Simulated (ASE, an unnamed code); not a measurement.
**Localised basis functions on I-4 (COD entry) Al2CdS4, size series (112 atoms)**

Wanted: errors and times of a linear-scaling basis for I-4 (COD entry) Al2CdS4, size series (112 atoms). A setting counts as converged where the r.m.s. difference of forces stays under 1 % of the r.m.s. force.

Method: Kohn-Sham DFT, LDA, PAW (set soft_2), plane waves, in the unnamed code.

## Step 1: Starting point

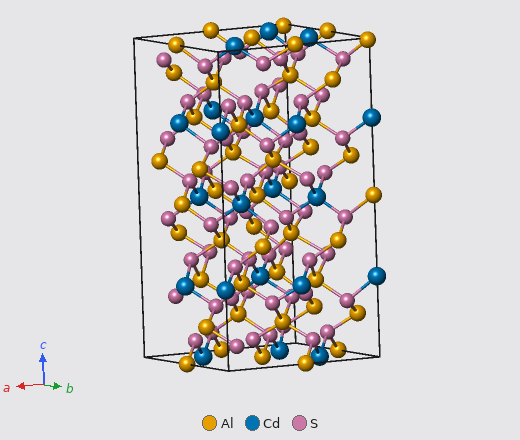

Start, viewed from a free direction; aluminium orange, cadmium blue, sulfur pink. Bonds to atoms that aren't drawn are left out. Some periodic images of atoms are drawn too.

The cell holds 112 atoms: 32 Al, 16 Cd and 64 S. Its edges and angles: a = 11.128 Å, b = 11.128 Å, c = 20.640 Å, α = 90.0°, β = 90.0°, γ = 90.0°. It derives from Al2CdS4 (I-4, COD entry), repeated 2×2×2. I-4 (COD entry) Al2CdS4 (cell 5.564, 5.564, 10.32, 90, 90, 90), 2 x 2 x 2 conventional cells; every coordinate displaced by a Gaussian of 0.08 Å.

What the set-up can't give: Only the Γ point is sampled, in a cell whose shortest periodic width is 11 Å.

## Step 2: Plane-wave single point

This run is the reference for what follows, at a cutoff of 420 eV.

input.yaml reads:

```yaml
crystal:
  lattice:
    - [11.128, 0.0, 0.0]
    - [0.0, 11.128, 0.0]
    - [0.0, 0.0, 20.64]
  atoms:
    - { symbol: Al, position: [0.00761, 0.25193, 0.1261] }
    - { symbol: Al, position: [0.24717, 0.99757, 0.37622] }
    - { symbol: Al, position: [0.01222, 0.00187, 0.99458] }
    - { symbol: Al, position: [0.24541, 0.24954, 0.24399] }
    - { symbol: Cd, position: [0.2492, 0.25611, 0.99879] }
    - { symbol: Cd, position: [0.99832, 0.99383, 0.25264] }
    - { symbol: S, position: [0.13999, 0.11753, 0.06518] }
    - { symbol: S, position: [0.38062, 0.38684, 0.05924] }
    - { symbol: S, position: [0.12336, 0.387, 0.43542] }
    - { symbol: S, position: [0.36543, 0.12688, 0.43403] }
    - { symbol: S, position: [0.36116, 0.36889, 0.3091] }
    - { symbol: S, position: [0.11665, 0.13245, 0.30517] }
    - { symbol: S, position: [0.37323, 0.1298, 0.18515] }
    - { symbol: S, position: [0.1304, 0.37355, 0.17767] }
    - { symbol: Al, position: [0.99817, 0.25574, 0.62531] }
    - { symbol: Al, position: [0.24261, 0.98746, 0.88007] }
    - { symbol: Al, position: [0.00519, 0.00063, 0.50764] }
    - { symbol: Al, position: [0.25757, 0.266, 0.75008] }
    - { symbol: Cd, position: [0.25418, 0.24919, 0.50582] }
    - { symbol: Cd, position: [0.99843, 0.99635, 0.74982] }
    - { symbol: S, position: [0.13143, 0.11549, 0.56248] }
    - { symbol: S, position: [0.36916, 0.37919, 0.5713] }
    - { symbol: S, position: [0.12607, 0.37157, 0.92929] }
    - { symbol: S, position: [0.37072, 0.12484, 0.93512] }
    - { symbol: S, position: [0.37637, 0.3793, 0.82221] }
    - { symbol: S, position: [0.11905, 0.12501, 0.81966] }
    - { symbol: S, position: [0.36959, 0.12584, 0.68518] }
    - { symbol: S, position: [0.1311, 0.37021, 0.67993] }
    - { symbol: Al, position: [0.99777, 0.74839, 0.12629] }
    - { symbol: Al, position: [0.27072, 0.48138, 0.37829] }
    - { symbol: Al, position: [0.00048, 0.50661, 0.00065] }
    - { symbol: Al, position: [0.26489, 0.74612, 0.24304] }
    - { symbol: Cd, position: [0.25763, 0.7473, 0.00141] }
    - { symbol: Cd, position: [0.99152, 0.50068, 0.24341] }
    - { symbol: S, position: [0.1337, 0.6271, 0.06759] }
    - { symbol: S, position: [0.37313, 0.88354, 0.06556] }
    - { symbol: S, position: [0.12212, 0.86333, 0.43775] }
    - { symbol: S, position: [0.37711, 0.6225, 0.43739] }
    - { symbol: S, position: [0.37033, 0.87165, 0.3141] }
    - { symbol: S, position: [0.12081, 0.63686, 0.31306] }
    - { symbol: S, position: [0.35913, 0.62447, 0.18928] }
    - { symbol: S, position: [0.1357, 0.87819, 0.17712] }
    - { symbol: Al, position: [0.0032, 0.74252, 0.62099] }
    - { symbol: Al, position: [0.25219, 0.49984, 0.87248] }
    - { symbol: Al, position: [0.99494, 0.50373, 0.50055] }
    - { symbol: Al, position: [0.25601, 0.75406, 0.74746] }
    - { symbol: Cd, position: [0.24591, 0.75671, 0.50138] }
    - { symbol: Cd, position: [0.99359, 0.49901, 0.75442] }
    - { symbol: S, position: [0.11097, 0.6163, 0.56557] }
    - { symbol: S, position: [0.3746, 0.8815, 0.56889] }
    - { symbol: S, position: [0.11098, 0.88011, 0.93394] }
    - { symbol: S, position: [0.38121, 0.62352, 0.93552] }
    - { symbol: S, position: [0.38235, 0.85505, 0.81063] }
    - { symbol: S, position: [0.12338, 0.63919, 0.81075] }
    - { symbol: S, position: [0.36624, 0.62215, 0.67874] }
    - { symbol: S, position: [0.12715, 0.87359, 0.6856] }
    - { symbol: Al, position: [0.50902, 0.24944, 0.12432] }
    - { symbol: Al, position: [0.74479, 0.99788, 0.37835] }
    - { symbol: Al, position: [0.49112, 0.00195, 0.00159] }
    - { symbol: Al, position: [0.75381, 0.2591, 0.24358] }
    - { symbol: Cd, position: [0.75161, 0.25241, 0.00218] }
    - { symbol: Cd, position: [0.49425, 0.99039, 0.24556] }
    - { symbol: S, position: [0.61764, 0.11992, 0.06652] }
    - { symbol: S, position: [0.87282, 0.38528, 0.06277] }
    - { symbol: S, position: [0.6038, 0.36183, 0.43487] }
    - { symbol: S, position: [0.87939, 0.12243, 0.43418] }
    - { symbol: S, position: [0.87438, 0.36981, 0.31568] }
    - { symbol: S, position: [0.61831, 0.12925, 0.31954] }
    - { symbol: S, position: [0.85242, 0.13026, 0.19035] }
    - { symbol: S, position: [0.62087, 0.37646, 0.18438] }
    - { symbol: Al, position: [0.50177, 0.23762, 0.63031] }
    - { symbol: Al, position: [0.74703, 0.00762, 0.88055] }
    - { symbol: Al, position: [0.49866, 0.00759, 0.50026] }
    - { symbol: Al, position: [0.75018, 0.23811, 0.75191] }
    - { symbol: Cd, position: [0.74641, 0.2582, 0.50308] }
    - { symbol: Cd, position: [0.49387, 0.997, 0.75118] }
    - { symbol: S, position: [0.62818, 0.12366, 0.56806] }
    - { symbol: S, position: [0.87444, 0.38419, 0.56339] }
    [... 28 atom lines left out ...]
    - { symbol: S, position: [0.63486, 0.87655, 0.94197] }
    - { symbol: S, position: [0.87646, 0.61635, 0.93347] }
    - { symbol: S, position: [0.87108, 0.87113, 0.81869] }
    - { symbol: S, position: [0.63156, 0.63244, 0.80873] }
    - { symbol: S, position: [0.86355, 0.63557, 0.68095] }
    - { symbol: S, position: [0.62703, 0.8746, 0.6856] }
kpoints:
  mp_grid: { grid: [1, 1, 1] }
hamiltonian:
  xc: lda
scf:
  occupations: { method: fermi_dirac, width: 0.05 }
output:
  forces: true
  stress: true
  populations: true
  dos:
    method: { smearing: { sigma: 0.08 } }
    de: 0.1
    projected: { site_lists: { Al: [Al], Cd: [Cd], S: [S] } }
  eigenvalues: true
  write_density: true
  write_potential: true
  volumetric_format: npy
```

Command:

```console
dft run input.yaml --threads 8 --pin off --max-ram 15872MiB --backend cpu --events-out ev --progress --plain --runs-dir out
```

The log of the run:

```text
Engine: dft, x86_64-unknown-linux-gnu
Pseudopotentials: kind: paw
Pseudopotential: Al, paw, valence charge 3, recommended cutoff 420 eV (normal), Al.paw
Pseudopotential: Cd, paw, valence charge 20, recommended cutoff 420 eV (normal), Cd.paw
Pseudopotential: S, paw, valence charge 6, recommended cutoff 420 eV (normal), S.paw
[... 3 lines on functional and potentials left out ...]
Crystal: 112 atoms, lattice volume = 2555.900 Å³
Basis set: ecut = 420 eV, 49985 PW (Γ)
Bands: 512, of which v1, the nominal top of the filled ones, is band 400 counted from 1 (399 counted from 0)
Symmetry: 1 space group operations
Space group: P1 (ITA 1), of the structure as read, at distance tolerance 1.4e-4 Å
k-points: 1
[... 10 lines on functional and potentials left out ...]
Initial density: superposition of atomic densities (neutral atoms: chi_scale 0, normalization atom), corrected by the library's trained network
Initial wavefunctions: pseudopotential atomic-orbital guess
Functional: x = slater, c = lda
SCF iter   1: F=—  HF=-202040.708043 eV  |F-HF|=—  |Δ(HF+E_count)|=         —  Δρ=5.79e-3  dr2=8.08e-1  ethr=1.77e-3  ⟨swp⟩=6.0  Hψ=2026  notcnv=0  defer=46
preconditioner: auto → Resta (q_TF=auto, 2.248 Å⁻¹)  ε∞=4.6  [insulator: Δε(μ)=1.822 eV  Ē_g=10.043 eV  σ=0.050 eV  W_gap=1.00  n_scr=490 (ndim 8)  ℏωp=19.0 eV  f_vac=0.004  D(μ)=0.00/eV (n_scr^D=0)  ε∞_Penn≈4.6]
SCF iter   2: F=—  HF=-202040.533064 eV  |F-HF|=—  |Δ(HF+E_count)|=   1.75e-1  Δρ=2.69e-3  dr2=1.72e-1  ethr=1.01e-4  ⟨swp⟩=2.0  Hψ=669  notcnv=0  defer=77
SCF iter   3: F=—  HF=-202040.485986 eV  |F-HF|=—  |Δ(HF+E_count)|=   4.71e-2  Δρ=7.19e-4  dr2=1.17e-2  ethr=2.16e-5  ⟨swp⟩=2.0  Hψ=600  notcnv=0  defer=77
SCF iter   4: F=—  HF=-202040.483796 eV  |F-HF|=—  |Δ(HF+E_count)|=   2.19e-3  Δρ=1.72e-4  dr2=8.99e-4  ethr=1.46e-6  ⟨swp⟩=3.0  Hψ=889  notcnv=0  defer=77
SCF iter   5: F=—  HF=-202040.483825 eV  |F-HF|=—  |Δ(HF+E_count)|=   2.98e-5  Δρ=5.06e-5  dr2=7.41e-5  ethr=1.12e-7  ⟨swp⟩=2.0  Hψ=680  notcnv=0  defer=77
SCF iter   6: F=—  HF=-202040.482811 eV  |F-HF|=—  |Δ(HF+E_count)|=   1.01e-3  Δρ=1.27e-5  dr2=6.36e-6  ethr=9.26e-9  ⟨swp⟩=2.0  Hψ=682  notcnv=0  defer=77
SCF iter   7: F=—  HF=-202040.482811 eV  |F-HF|=—  |Δ(HF+E_count)|=   1.46e-7  Δρ=3.73e-6  dr2=4.99e-7  ethr=7.95e-10  ⟨swp⟩=2.0  Hψ=772  notcnv=0  defer=77
SCF iter   8: F=-202040.482811 eV  HF=-202040.482811 eV  |F-HF|=1.52e-8  |Δ(HF+E_count)|=   3.95e-8  Δρ=1.21e-6  dr2=4.87e-8  ethr=1.25e-11  ⟨swp⟩=19.0  Hψ=4191  notcnv=0
SCF 1 converged in 8 iterations: F = -202040.482811 eV  dr2 = 4.87e-8
  greatest PAW one-centre occupation: 1.000 electrons in one spin orbital (limit 2), on the Cd atom at site 102 (counted from 0), in its partial waves of l = 0
SCF converged after 8 iterations
Free energy (F): -202040.482811 eV
Harris-Foulkes:  -202040.482811 eV  (|F-HF|=1.52e-8)
Internal energy: -202040.482811 eV  (E = F + TS)
E sigma→0 (E₀):  -202040.482811 eV
Entropy (-TS):   -0.000000 eV (-0.000 meV/atom)
Fermi energy:    5.658121 eV
--- Per-component energies (eV) ---
  E_band       = -9286.210197
  E_kinetic    = 15657.405551
  E_local      = -86988.934264  (includes V_loc(G=0)·N_el)
  E_nonlocal   = 2863.739811
  E_hartree    = 39191.143802
  E_xc         = -10213.968442
  E_vxc        = -10079.803686  (∫ρ·V_xc dr)
  E_paw        = -113733.315142  (= ΣΔE_a)
  E_vpaw       = -9120.903072  (= ΣTr[D̂ρ^β])
  E_aug_tail   = 0.000158  (compensation charges beyond the density's cutoff)
  E_ewald      = -48840.406956
  E_core_change = 23.852672  (= ΣΔE_core)
  E_smearing   = -0.000000  (= −TS)
  E_closure    = -0.000000  (closes the sum)
  Σ components = -202040.482811   (vs F -202040.482811, Δ=0.00e0)
--- Forces (eV/Å), atoms counted from 1 ---
  atom   1  Al    -1.09560500    -0.80814229    -0.57187515
  atom   2  Al    -0.62086257    -0.22310570    -0.41970608
  atom   3  Al    -1.38094701     0.76334417     1.69790331
  atom   4  Al    -0.27907119    -0.39238099     0.01453558
  atom   5  Cd     0.09290965     0.27140241     0.34318528
  atom   6  Cd    -0.08027359    -0.46721627    -1.32270679
  atom   7  S     -2.22305020    -0.31620329     0.45135928
  atom   8  S      1.29159628    -0.18715686     1.23212521
  atom   9  S     -0.13190141     0.24135848     0.16118658
  atom  10  S      1.25611734    -1.53346962    -0.55099722
  atom  11  S      0.36544343    -0.72841506    -0.13859796
  atom  12  S      2.26123022     0.77474976     1.60048726
  atom  13  S     -0.29418291     1.44463104    -0.92278637
  atom  14  S      0.48933462    -0.45089139     0.13532013
[...]
atom 111  S      0.17858680     0.53168388     0.22282403
  atom 112  S      0.36882727    -1.12549381    -0.57776021
  max |Σ_I F_I| component: 5.66e-5 eV/Å
--- Stress (GPa, compression-positive) ---
       -3.603570       0.335253      -0.531985
        0.335253      -3.437490       0.483731
       -0.531985       0.483731      -2.360414
  P = ⅓ Tr σ = -3.1338 GPa (-31.338 kbar)
--- Band table (eV) ---
  k-point 0: bands = ["-97.0649", "-97.0539", "-96.9207", "-96.9013", [... 496 levels ...], "10.4005", "10.4571", "10.4682", "10.5036", "10.5106", "10.5548", "10.5685", "10.5937", "10.6317", "10.6518", "10.6782", "10.6906"]
--- Löwdin populations: 112 sites ---
  site symbol       q [e]
     0     Al      2.4968
     1     Al      2.4624
     2     Al      2.4345
[...]
111      S      6.4778
  spilling = 0.009034 (of n_electrons = 800.000000)
```

Elapsed: 20 s, on 8 threads of Intel Xeon Platinum 8488C (Sapphire Rapids), shared host; peak memory 3.4 GiB.

Numbers from this run:

* free energy: -202040.4828 eV
* free energy per atom: -1803.9329 eV/atom
* SCF cycles: 8
* pressure: -3.134 GPa
* r.m.s. force component: 1.061 eV/Å
* longest force: 4.719 eV/Å
* Fermi energy: 5.658 eV
* gap (highest filled to lowest empty level): 1.871 eV
* spilling of the projection: 0.009034

Length of the force by element:

| element | coordination | atoms | mean length of the force (eV/Å) | spread | least | most |
| --- | --- | --- | --- | --- | --- | --- |
| Al | all | 32 | 1.51 | 0.811 | 0.482 | 4.72 |
| Cd | all | 16 | 1.20 | 0.616 | 0.380 | 2.13 |
| S | all | 64 | 1.82 | 0.824 | 0.319 | 4.07 |

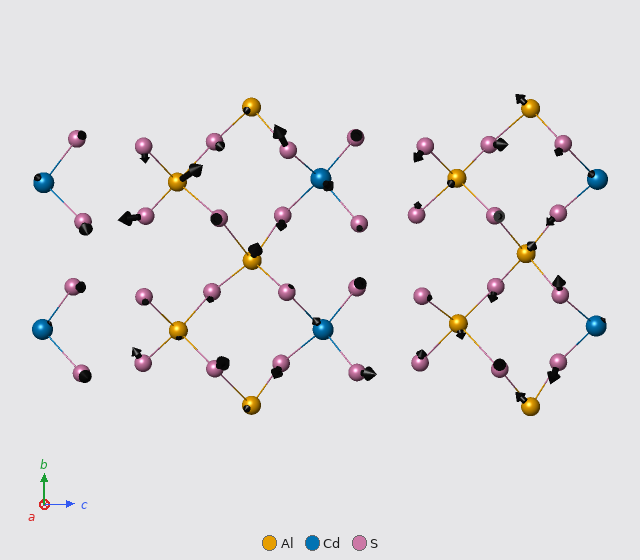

Forces as arrows; the longest in the cell is 4.72 eV/Å. Drawn is a slice 4 Å thick, seen along the normal of the bc plane.

Löwdin charges by element (they lack the spilled electrons, 0.065 e an atom on average):

| element | coordination | atoms | mean charge (e) | spread | least | most |
| --- | --- | --- | --- | --- | --- | --- |
| Al | all | 32 | 0.535 | 0.0222 | 0.496 | 0.582 |
| Cd | all | 16 | 1.32 | 0.01 | 1.30 | 1.34 |
| S | all | 64 | -0.485 | 0.0268 | -0.566 | -0.423 |

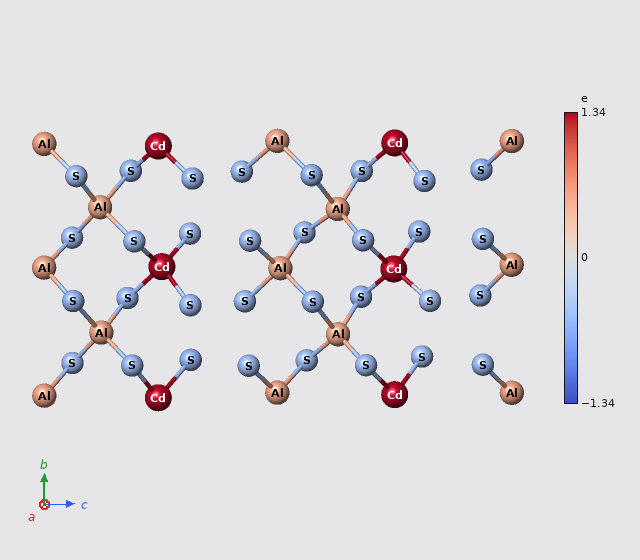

Atoms coloured by Löwdin charge. Drawn is a slice 4 Å thick, seen along the normal of the bc plane.

States in the cell by windows of 1 eV, zero at the Fermi level; the larger projections on atomic orbitals stand beside the total:

| from (eV) | to (eV) | total | S p | Cd d | Al p | Al s | S s |
| --- | --- | --- | --- | --- | --- | --- | --- |
| -18 | -15 | 0.0 | 0.0 | 0.0 | 0.0 | 0.0 | 0.0 |
| -15 | -14 | 4.0 | 0.0 | 0.0 | 0.2 | 0.7 | 2.7 |
| -14 | -13 | 68.5 | 0.8 | 2.2 | 8.7 | 5.2 | 49.6 |
| -13 | -12 | 51.5 | 0.4 | 2.4 | 7.0 | 1.0 | 39.8 |
| -12 | -11 | 4.0 | 0.0 | 0.2 | 0.5 | 0.1 | 3.2 |
| -11 | -10 | 0.0 | 0.0 | 0.0 | 0.0 | 0.0 | 0.0 |
| -10 | -9 | 24.5 | 1.8 | 21.6 | 0.3 | 0.4 | 0.3 |
| -9 | -8 | 135.5 | 6.4 | 124.0 | 1.5 | 0.9 | 2.5 |
| -8 | -7 | 0.0 | 0.0 | 0.0 | 0.0 | 0.0 | 0.0 |
| -7 | -6 | 37.8 | 21.8 | 1.0 | 2.1 | 9.6 | 1.2 |
| -6 | -5 | 39.9 | 23.7 | 1.2 | 2.5 | 5.6 | 2.4 |
| -5 | -4 | 65.2 | 46.3 | 1.3 | 10.9 | 1.7 | 2.1 |
| -4 | -3 | 78.5 | 62.1 | 1.5 | 10.1 | 1.0 | 1.7 |
| -3 | -2 | 99.1 | 85.6 | 2.5 | 6.0 | 0.7 | 1.8 |
| -2 | -1 | 61.7 | 56.0 | 1.3 | 1.8 | 0.3 | 0.8 |
| -1 | 0 | 1.7 | 1.5 | 0.0 | 0.0 | 0.0 | 0.0 |
| 0 | 1 | 1.9 | 0.3 | 0.0 | 0.0 | 0.6 | 0.5 |
| 1 | 2 | 16.2 | 2.5 | 0.0 | 5.5 | 2.9 | 1.9 |
| 2 | 3 | 57.8 | 12.8 | 0.1 | 15.5 | 12.3 | 4.7 |
| 3 | 4 | 68.7 | 14.6 | 0.1 | 22.8 | 9.0 | 3.8 |

The curve was stored every 0.100 eV, coarse against its broadening of 0.08 eV, so these counts are rough.

The stored curve holds about 672 of the 800 electrons; the rest, give or take the few that broadening carries across the Fermi level, lie in deeper levels below its range.

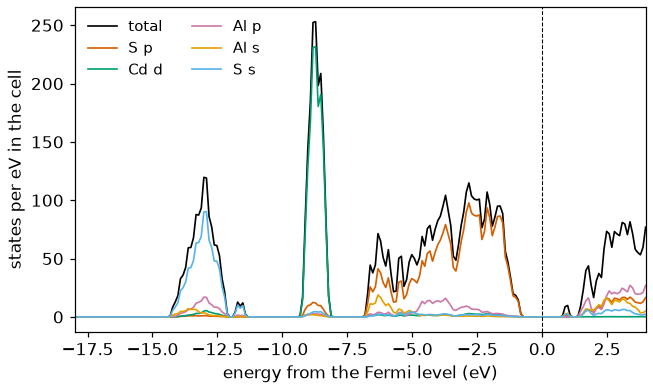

Total and projected density of states, with the broadening of the input.

The levels nearest the highest filled one (over half full), pooled over k-points and spins:

| level less the highest filled one (eV) | occupation |
| --- | --- |
| -0.382 | 2 |
| -0.352 | 2 |
| -0.284 | 2 |
| -0.226 | 2 |
| -0.101 | 2 |
| 0 | 2 |
| 1.87 | 0 |
| 2.47 | 0 |
| 2.57 | 0 |
| 2.61 | 0 |
| 2.66 | 0 |
| 2.70 | 0 |

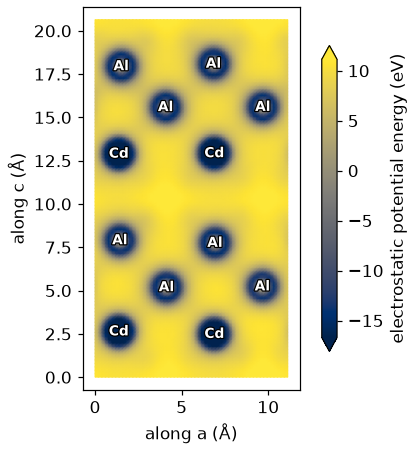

Electrostatic potential energy in the ac plane at fractional y = 0.001, with atoms of Al and Cd within 0.2 Å of it. With pseudopotentials it is smooth inside the atoms' cores, unlike the true potential. The map starts off the cell's origin, so that atoms lie inside it.

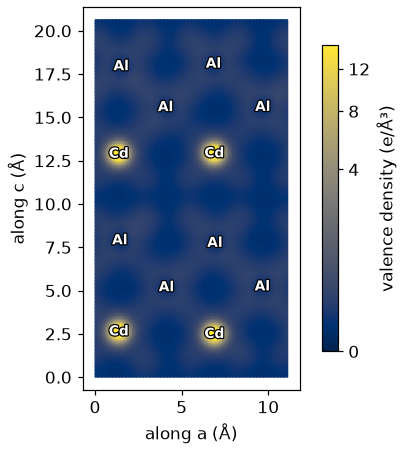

Valence density in the ac plane at fractional y = 0.001, with atoms of Al and Cd within 0.2 Å of it. It is the smooth field of the valence electrons, not physical close to the nuclei. The map starts off the cell's origin, so that atoms lie inside it. The colour scale is stretched toward low values.

Mean Löwdin charges: Al +0.53, Cd +1.32, S -0.49 e (they miss 0.90 % of the electrons, so they add up to more than the cell's charge). The largest share in the top eV of filled states is S p (93 % of the projected weight), and in the lowest eV of empty states Al p (37 % of the projected weight).

[end of part 1 of 2]

[Logs are printed without paths, hosts, clocks, repeated set-up lines and the standing remarks that a program may print on its own settings, such as how far it seeks lower states.]

[Hosts, paths, dates, database ids (printed as entryN), source tags and the programs' standing remarks are cut or masked in the printed files.]
